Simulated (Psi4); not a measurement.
# CHCl3 (chloroform) at M06-L/6-311+G(d,p)

What is the vertical singlet–triplet gap of CHCl3 (chloroform) at M06-L/6-311+G**? 

The calculation is run with Psi4 1.11.

1 further run of the same task is left out (set aside as unsound or not needed).

**Experimental background.**

From NIST CCCBDB, for the gas: dipole moment 1.01 D.

How close the calculation comes is told below.

## Step 1: Starting point

The species is CHCl3 (5 atoms), meant as a singlet with charge 0. SMILES: `ClC(Cl)Cl`. The shape is that of a PBE0-D4/def2-TZVP optimisation.

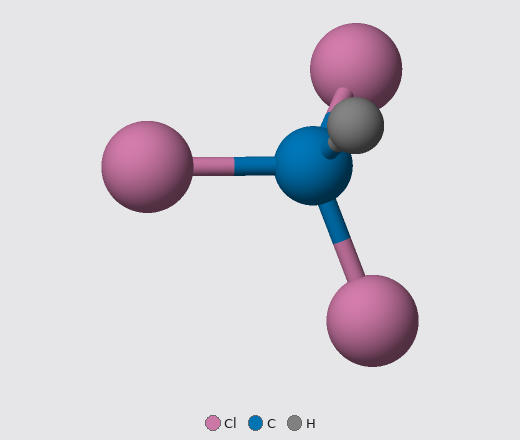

Viewed from a chosen angle; chlorine pink, carbon blue, hydrogen grey.

## Step 2: Energy and forces at M06-L/6-311+G(d,p)

Contents of input.inp:

```
memory 2200 mb

molecule mol {
  0 1
  Cl
  C 1 1.759017
  Cl 2 1.759099 1 111.15337
  Cl 2 1.759093 1 111.15318 3 124.3709
  H 2 1.084562 1 107.73859 4 117.81473
  units angstrom
  symmetry c1
  no_reorient
  no_com
}

set {
  puream true
  e_convergence 1e-09
  d_convergence 1e-08
  scf_type pk
  dft_radial_points 99
  dft_spherical_points 590
}

gradient('m06-l/6-311+G**')
print_variables()
```

Run with:

```bash
$ psi4 -i input.inp -o input.out -n 1
```

input.out:

```text
Psi4 1.11 release

gradient() will perform analytic gradient computation.

   => Loading Basis Set <=

    Name: 6-311+G**
    Role: ORBITAL
    Keyword: BASIS

         ---------------------------------------------------------
                                   SCF
                              RKS Reference
                        1 Threads,   2098 MiB Core
         ---------------------------------------------------------

  ==> Geometry <==

    Molecular point group: c1
    Full point group: C1

    Geometry (in Angstrom), charge = 0, multiplicity = 1:

       Center              X                  Y                   Z               Mass
    ------------   -----------------  -----------------  -----------------  -----------------
         CL          -0.393771158747     0.207740857323    -1.616695936024    34.968852682000
         C           -0.393771158747     0.207740857323     0.142321063976    12.000000000000
         CL          -0.393771158747    -1.432826181167     0.777119523347    34.968852682000
         CL           0.960350540597     1.133917502389     0.777111917841    34.968852682000
         H           -1.307420781189     0.689746540997     0.472759591031     1.007825032230

  Running in c1 symmetry.

  Rotational constants: A =      0.11033  B =      0.11033  C =      0.05724 [cm^-1]
  Rotational constants: A =   3307.68740  B =   3307.66158  C =   1716.05403 [MHz]
  Nuclear repulsion =  264.654438416684400

  Charge       = 0
  Multiplicity = 1
  Electrons    = 58
  Nalpha       = 29
  Nbeta        = 29

  ==> Algorithm <==

  SCF Algorithm Type is PK.
  DIIS enabled.
  MOM disabled.
  Fractional occupation disabled.
  Guess Type is SAD.
  Energy threshold   = 1.00e-09
  Density threshold  = 1.00e-08
  Integral threshold = 1.00e-12

  ==> Primary Basis <==

  Basis Set: 6-311+G**
    Blend: 6-311+G**
    Number of shells: 56
    Number of basis functions: 118
    Number of Cartesian functions: 122
    Spherical Harmonics?: true
    Max angular momentum: 2

  ==> DFT Potential <==

   => LibXC <=

    Version 7.1.2

   => Composite Functional: M06-L <=

    M06-L Meta-GGA XC Functional

    Deriv               =              1
    GGA                 =           TRUE
    Meta                =           TRUE

    Exchange Hybrid     =          FALSE
    MP2 Hybrid          =          FALSE

   => Exchange Functionals <=

    1.0000   XC_MGGA_X_M06_L

   => Correlation Functionals <=

    1.0000   XC_MGGA_C_M06_L

   => LibXC Density Thresholds  <==

    XC_MGGA_C_M06_L:  1.00E-12
    XC_MGGA_X_M06_L:  1.00E-15

   => Molecular Quadrature <=

    Radial Scheme          =       TREUTLER
    Pruning Scheme         =           NONE
    Nuclear Scheme         =       TREUTLER

    Blocking Scheme        =         OCTREE
    BS radius alpha        =              1
    Pruning alpha          =              1
    Radial Points          =             99
    Spherical Points       =            590
    Total Points           =         279535
    Total Blocks           =           2155
    Max Points             =            256
    Max Functions          =            104
    Weights Tolerance      =       1.00E-15

  ==> Integral Setup <==

  Using in-core PK algorithm.
   Calculation information:
      Number of atoms:                   5
      Number of AO shells:              56
      Number of primitives:            103
      Number of atomic orbitals:       122
      Number of basis functions:       118

      Integral cutoff                 1.00e-12
      Number of threads:                 1

  Performing in-core PK
  Using 49301462 doubles for integral storage.
  We computed 1050014 shell quartets total.
  Whereas there are 1274406 unique shell quartets.

  ==> DiskJK: Disk-Based J/K Matrices <==

    J tasked:                  Yes
    K tasked:                   No
    wK tasked:                  No
    Memory [MiB]:             1479
    Schwarz Cutoff:          1E-12

  Cached 5.3% of DFT collocation blocks in 0.094 [GiB].

  Minimum eigenvalue in the overlap matrix is 1.4227461255E-04.
  Reciprocal condition number of the overlap matrix is 1.7911618869E-05.
    Using symmetric orthogonalization.

  ==> Pre-Iterations <==

  SCF Guess: Superposition of Atomic Densities via on-the-fly atomic UHF (no occupation information).

   -------------------------
    Irrep   Nso     Nmo
   -------------------------
     A        118     118
   -------------------------
    Total     118     118
   -------------------------

  ==> Iterations <==

                        Total Energy        Delta E     RMS |[F,P]|

   @RKS iter SAD: -1419.29785177875738   -1.41930e+03   0.00000e+00
   @RKS iter   1: -1419.21802794654400    7.98238e-02   3.87198e-03 DIIS/ADIIS
   @RKS iter   2: -1419.10343948408081    1.14588e-01   5.22381e-03 DIIS/ADIIS
   @RKS iter   3: -1419.29250380585495   -1.89064e-01   1.44142e-03 DIIS/ADIIS
   @RKS iter   4: -1419.30488558620846   -1.23818e-02   1.13956e-04 DIIS/ADIIS
   @RKS iter   5: -1419.30496442840240   -7.88422e-05   4.38494e-05 DIIS
   @RKS iter   6: -1419.30497666531437   -1.22369e-05   6.79270e-06 DIIS
   @RKS iter   7: -1419.30497696242423   -2.97110e-07   2.25314e-06 DIIS
   @RKS iter   8: -1419.30497699824468   -3.58204e-08   4.69411e-07 DIIS
   @RKS iter   9: -1419.30497700002957   -1.78488e-09   8.29862e-08 DIIS
   @RKS iter  10: -1419.30497700008755   -5.79803e-11   1.88240e-08 DIIS
   @RKS iter  11: -1419.30497700008777   -2.27374e-13   1.04826e-08 DIIS
   @RKS iter  12: -1419.30497700009096   -3.18323e-12   4.53895e-10 DIIS
  Energy and wave function converged.

  ==> Post-Iterations <==

   Electrons on quadrature grid:
      Ntotal   =   57.9999999499 ; deviation = -5.009e-08

    Orbital Energies [Eh]
    ---------------------

    Doubly Occupied:

       1A   -101.214092     2A   -101.214079     3A   -101.214078
       4A    -10.240068     5A     -9.433817     6A     -9.433805
       7A     -9.433792     8A     -7.145200     9A     -7.145186
      10A     -7.145186    11A     -7.132829    12A     -7.132815
      13A     -7.132814    14A     -7.132733    15A     -7.132720
      16A     -7.132718    17A     -0.921183    18A     -0.816261
      19A     -0.816247    20A     -0.625534    21A     -0.485980
      22A     -0.458462    23A     -0.458454    24A     -0.332237
      25A     -0.332235    26A     -0.304871    27A     -0.304865
      28A     -0.299534    29A     -0.286597

    Virtual:

      30A     -0.064089    31A     -0.014519    32A     -0.014512
      33A      0.006394    34A      0.039110    35A      0.044701
      36A      0.045088    37A      0.079652    38A      0.080238
      39A      0.082594    40A      0.089269    41A      0.089571
      42A      0.122670    43A      0.123342    44A      0.123592
      45A      0.123801    46A      0.132347    47A      0.175398
      48A      0.175543    49A      0.180916    50A      0.365518
      51A      0.379358    52A      0.379382    53A      0.416194
      54A      0.430710    55A      0.430970    56A      0.441356
      57A      0.446820    58A      0.446968    59A      0.458021
      60A      0.472316    61A      0.472389    62A      0.581073
      63A      0.648085    64A      0.648102    65A      0.810073
      66A      0.813060    67A      0.821075    68A      0.821079
      69A      0.826221    70A      0.826225    71A      0.840960
      72A      0.859395    73A      0.867824    74A      0.867853
      75A      0.883977    76A      0.944102    77A      0.944112
      78A      1.128954    79A      1.137038    80A      1.137056
      81A      1.263143    82A      1.365883    83A      1.365907
      84A      1.623288    85A      1.790755    86A      1.790790
      87A      1.897853    88A      1.897901    89A      2.293476
      90A      2.344723    91A      2.347185    92A      2.347254
      93A      2.362863    94A      2.412453    95A      2.412472
      96A      2.463099    97A      2.463114    98A      2.541913
      99A      2.734616   100A      3.093294   101A      3.093321
     102A      3.340029   103A      9.664056   104A      9.752815
     105A      9.752825   106A     23.588677   107A     26.050782
     108A     26.050800   109A     26.070735   110A     26.088714
     111A     26.121050   112A     26.121062   113A     26.425082
     114A     26.425111   115A     26.846313   116A    216.336820
     117A    216.429004   118A    216.429017

    Final Occupation by Irrep:
              A
    DOCC [    29 ]
    NA   [    29 ]
    NB   [    29 ]

  @RKS Final Energy: -1419.30497700009096

   => Energetics <=

    Nuclear Repulsion Energy =            264.6544384166843997
    One-Electron Energy =               -2485.1713179760063213
    Two-Electron Energy =                 891.8020807227026125
    DFT Exchange-Correlation Energy =     -90.5901781634717480
    Empirical Dispersion Energy =           0.0000000000000000
    VV10 Nonlocal Energy =                  0.0000000000000000
    Total Energy =                      -1419.3049770000909575

Computation Completed

Properties will be evaluated at   0.000000,   0.000000,   0.000000 [a0]

Properties computed using the SCF density matrix

 Multipole Moments:

 ------------------------------------------------------------------------------------
     Multipole            Electronic (a.u.)      Nuclear  (a.u.)        Total (a.u.)
 ------------------------------------------------------------------------------------

 L = 1.  Multiply by 2.5417464519 to convert [e a0] to [Debye]
 Dipole X            :          1.0114626           -1.3838614           -0.3723988
 Dipole Y            :         -0.5335198            0.7300744            0.1965546
 Dipole Z            :         -0.3659404            0.5003798            0.1344393
 Magnitude           :                                                    0.4420278

 ------------------------------------------------------------------------------------

	total time  =         43 seconds =       0.72 minutes

         ------------------------------------------------------------
                                   SCF GRAD
         ------------------------------------------------------------

  ==> Geometry <==

    Molecular point group: c1
    Full point group: C1

    Geometry (in Angstrom), charge = 0, multiplicity = 1:

       Center              X                  Y                   Z               Mass
    ------------   -----------------  -----------------  -----------------  -----------------
         CL          -0.393771158747     0.207740857323    -1.616695936024    34.968852682000
         C           -0.393771158747     0.207740857323     0.142321063976    12.000000000000
         CL          -0.393771158747    -1.432826181167     0.777119523347    34.968852682000
         CL           0.960350540597     1.133917502389     0.777111917841    34.968852682000
         H           -1.307420781189     0.689746540997     0.472759591031     1.007825032230

  Nuclear repulsion =  264.654438416684400

  ==> Basis Set <==

  Basis Set: 6-311+G**
    Blend: 6-311+G**
    Number of shells: 56
    Number of basis functions: 118
    Number of Cartesian functions: 122
    Spherical Harmonics?: true
    Max angular momentum: 2

  ==> DirectJKGrad: Integral-Direct SCF Gradients <==

    Gradient:                    1
    J tasked:                  Yes
    K tasked:                   No
    wK tasked:                  No
    Integrals threads:           1
    Schwarz Cutoff:          1E-12

  ==> DFT Potential <==

   => LibXC <=

    Version 7.1.2

   => Composite Functional: M06-L <=

    M06-L Meta-GGA XC Functional

    Deriv               =              1
    GGA                 =           TRUE
    Meta                =           TRUE

    Exchange Hybrid     =          FALSE
    MP2 Hybrid          =          FALSE

   => Exchange Functionals <=

    1.0000   XC_MGGA_X_M06_L

   => Correlation Functionals <=

    1.0000   XC_MGGA_C_M06_L

   => LibXC Density Thresholds  <==

    XC_MGGA_C_M06_L:  1.00E-12
    XC_MGGA_X_M06_L:  1.00E-15

   => Molecular Quadrature <=

    Radial Scheme          =       TREUTLER
    Pruning Scheme         =           NONE
    Nuclear Scheme         =       TREUTLER

    Blocking Scheme        =         OCTREE
    BS radius alpha        =              1
    Pruning alpha          =              1
    Radial Points          =             99
    Spherical Points       =            590
    Total Points           =         279535
    Total Blocks           =           2155
    Max Points             =            256
    Max Functions          =            104
    Weights Tolerance      =       1.00E-15

  -Total Gradient:
     Atom            X                  Y                   Z
    ------   -----------------  -----------------  -----------------
       1        0.000839125536    -0.000446232320     0.007024120831
       2        0.002081971483    -0.001095844774    -0.000783772816
       3        0.000839743569     0.006390080621    -0.002921478192
       4       -0.004802657732    -0.004275952174    -0.002946498423
       5        0.001013567217    -0.000537544971    -0.000360116558

	total time  =         13 seconds =       0.22 minutes

  Variable Map:
  ----------------------------------------------------------------------------
  "CURRENT ENERGY"              =>   -1419.304977000091
  "CURRENT REFERENCE ENERGY"    =>   -1419.304977000091
  "DD SOLVATION ENERGY"         =>       0.000000000000
  "DFT FUNCTIONAL TOTAL ENERGY" =>   -1419.304977000091
  "DFT TOTAL ENERGY"            =>   -1419.304977000091
  "DFT VV10 ENERGY"             =>       0.000000000000
  "DFT XC ENERGY"               =>     -90.590178163472
  "GRID ELECTRONS ALPHA"        =>      28.999999974953
  "GRID ELECTRONS BETA"         =>      28.999999974953
  "GRID ELECTRONS TOTAL"        =>      57.999999949906
  "NUCLEAR REPULSION ENERGY"    =>     264.654438416684
  "ONE-ELECTRON ENERGY"         =>   -2485.171317976006
  "PCM POLARIZATION ENERGY"     =>       0.000000000000
  "PE ENERGY"                   =>       0.000000000000
  "SCF ITERATION ENERGY"        =>   -1419.304977000091
  "SCF ITERATIONS"              =>      12.000000000000
  "SCF TOTAL ENERGY"            =>   -1419.304977000091
  "TWO-ELECTRON ENERGY"         =>     891.802080722703
  "XC GRID RADIAL POINTS"       =>      99.000000000000
  "XC GRID SPHERICAL POINTS"    =>     590.000000000000
  "XC GRID TOTAL POINTS"        =>  279535.000000000000

  Array Variable Map:
  ----------------------------------------------------------------------------
  "CURRENT DIPOLE"              =>      -0.372398835830 ... 0.134439333239 1 by 3
  "CURRENT GRADIENT"            =>       0.000839125536 ... -0.000360116558 5 by 3
  "DFT TOTAL GRADIENT"          =>       0.000839125536 ... -0.000360116558 5 by 3
  "SCF DIPOLE"                  =>      -0.372398835830 ... 0.134439333239 1 by 3
  "SCF TOTAL ENERGIES"          =>   -1419.297851778757 ... -1419.304977000091 1 by 13
  "SCF TOTAL GRADIENT"          =>       0.000839125536 ... -0.000360116558 5 by 3

    Psi4 run time: 0:00:55.65
```

It took 57 s on 1 thread of Intel Xeon Platinum 8259CL at 2.50GHz (Skylake/Cascade Lake), shared host; peak memory 0.69 GiB.

(Continued in part 2 of 2.)
